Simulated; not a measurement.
# Monolayer HfTe₃ as photoemission might map it

A single sheet of HfTe₃, cut from the crystal (space group P2₁/m), with relaxed atoms (a = 5.947 Å and b = 3.985 Å in the plane). On the left, the states along lines of the zone; on the right, cuts at fixed wave vector, each scaled to its own maximum. Computed with PBEsol (a plane-wave cutoff of 420 eV and 6 × 10 × 1 k-points). Zero is the Fermi level.

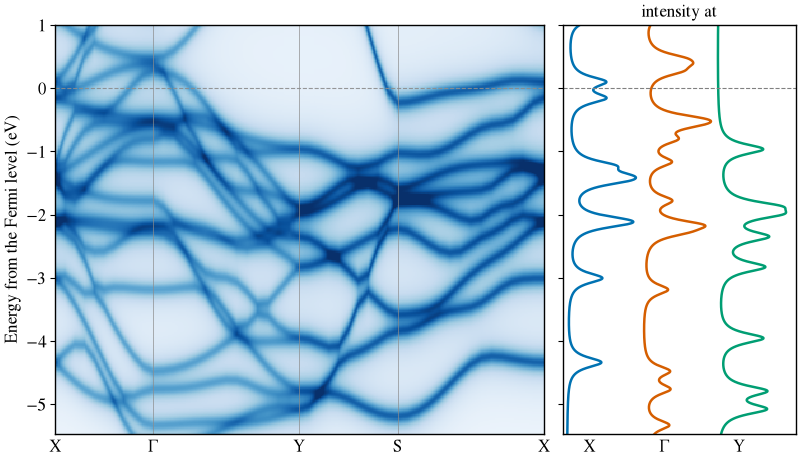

Bands cross the Fermi level on this path, so the sheet is a metal in this calculation. The curve at Γ has its uppermost filled peaks at −0.52 and −0.79 eV.

For this picture levels are drawn 200 meV wide (full width at half height), and joined by number between the computed points, so a crossing can look like a narrow gap; dark means much weight. Intensities here are pure spectral weight; light polarisation and matrix elements would change them. Photoemission itself sees only the part below zero. The run has no spin–orbit coupling, which matters for Hf and Te.

Run time: 55 s on 4 threads of Arm Neoverse V1, shared host (SCF, states at listed k-points and DOS, PBEsol, HfTe3, 8 atoms, k-mesh 6×10×1, cutoff 420 eV).
